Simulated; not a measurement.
# Electron bands of CsPbBr₃

CsPbBr₃ (space group Pm3̄m, No. 221), a = 5.870 Å. The bands below were taken from a PBE calculation by the program (a plane-wave cutoff of 420 eV and 4 × 4 × 4 k-points). Dots are the computed points. Zero is the top of the valence band.

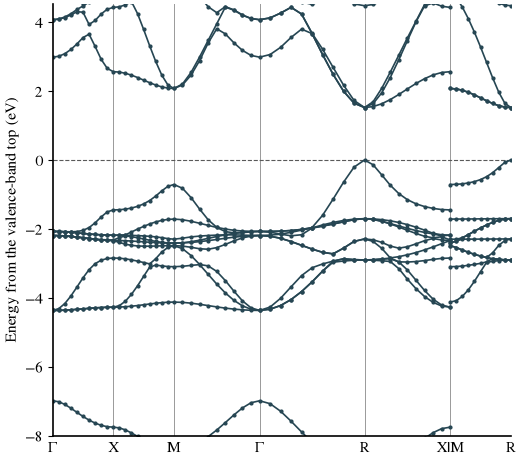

Both band edges lie at R on this path. The gap is 1.52 eV and direct on this path, to within 0.01 eV. The uppermost set of filled bands, nine in number, spans 4.4 eV on these lines. PBE as a rule gives too small a gap, so the measured one is probably larger. The run leaves out spin–orbit coupling, which for Pb splits and shifts bands noticeably.

Measured cost: 4.1 s on 4 threads of Arm Neoverse V1, shared host (SCF and bands, PBE, CsPbBr3, 5 atoms, k-mesh 4×4×4, cutoff 420 eV).
